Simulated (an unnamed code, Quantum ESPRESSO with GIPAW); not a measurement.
# Second-order quadrupolar lines: ⁴³Ca in CaBr₂

CaBr₂ (space group Pnnm, No. 58). Shieldings were computed by the GIPAW method with PBEsol in Quantum ESPRESSO, after the atoms had been relaxed in the given cell. The field gradients at the nuclei come from a PBEsol calculation by the unnamed code on the same atoms. Shifts (zero: Ca²⁺ in water) follow from the shieldings by a line fitted to 5 measured values of other solids, which scatter about it by 6.0 ppm. ⁴³Ca has spin 7/2. Drawn is its central transition under fast spinning, to second order in the quadrupolar coupling, with 0.25 ppm of broadening; dotted lines mark the isotropic shift.

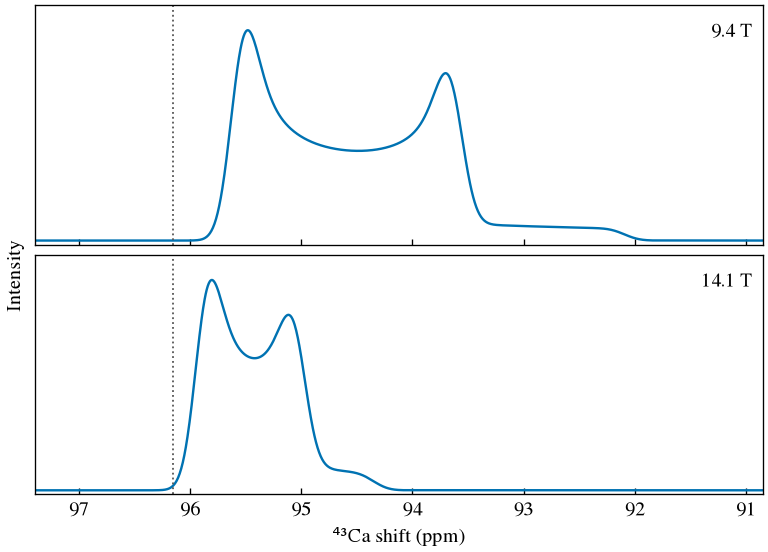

```
site                neighbours  atoms in the computed cell  shift (ppm)  C_Q (MHz)     η
  Ca  six Br at 2.88 to 2.90 Å                           2         96.2       0.68  0.04
```

The steps and horns of the line aren't separate sites; they belong to crystallites turned differently against the field. The second-order effect pulls the line to the right of its isotropic position, the centre of gravity of Ca by 1.6 ppm at 9.4 T and by 0.7 ppm at 14.1 T. In ppm it falls with the square of the field, so the width shrinks by the same factor, 2.2.

Wall times in the study that this comes from, which may hold more runs than are used here (PBEsol, CaBr2, 6 atoms, k-mesh 4×4×6), on shared hosts:

| program | run | cutoff | hardware | wall time |
| --- | --- | --- | --- | --- |
| unnamed code | SCF and fields at the nuclei | 420 eV | 8 threads of Arm Neoverse V1 | 2 s |

Each time is that of one step. Some steps read the files of earlier runs, which need not all be listed here.

[This study's Quantum ESPRESSO runs used a patched development version (8.0dev).]
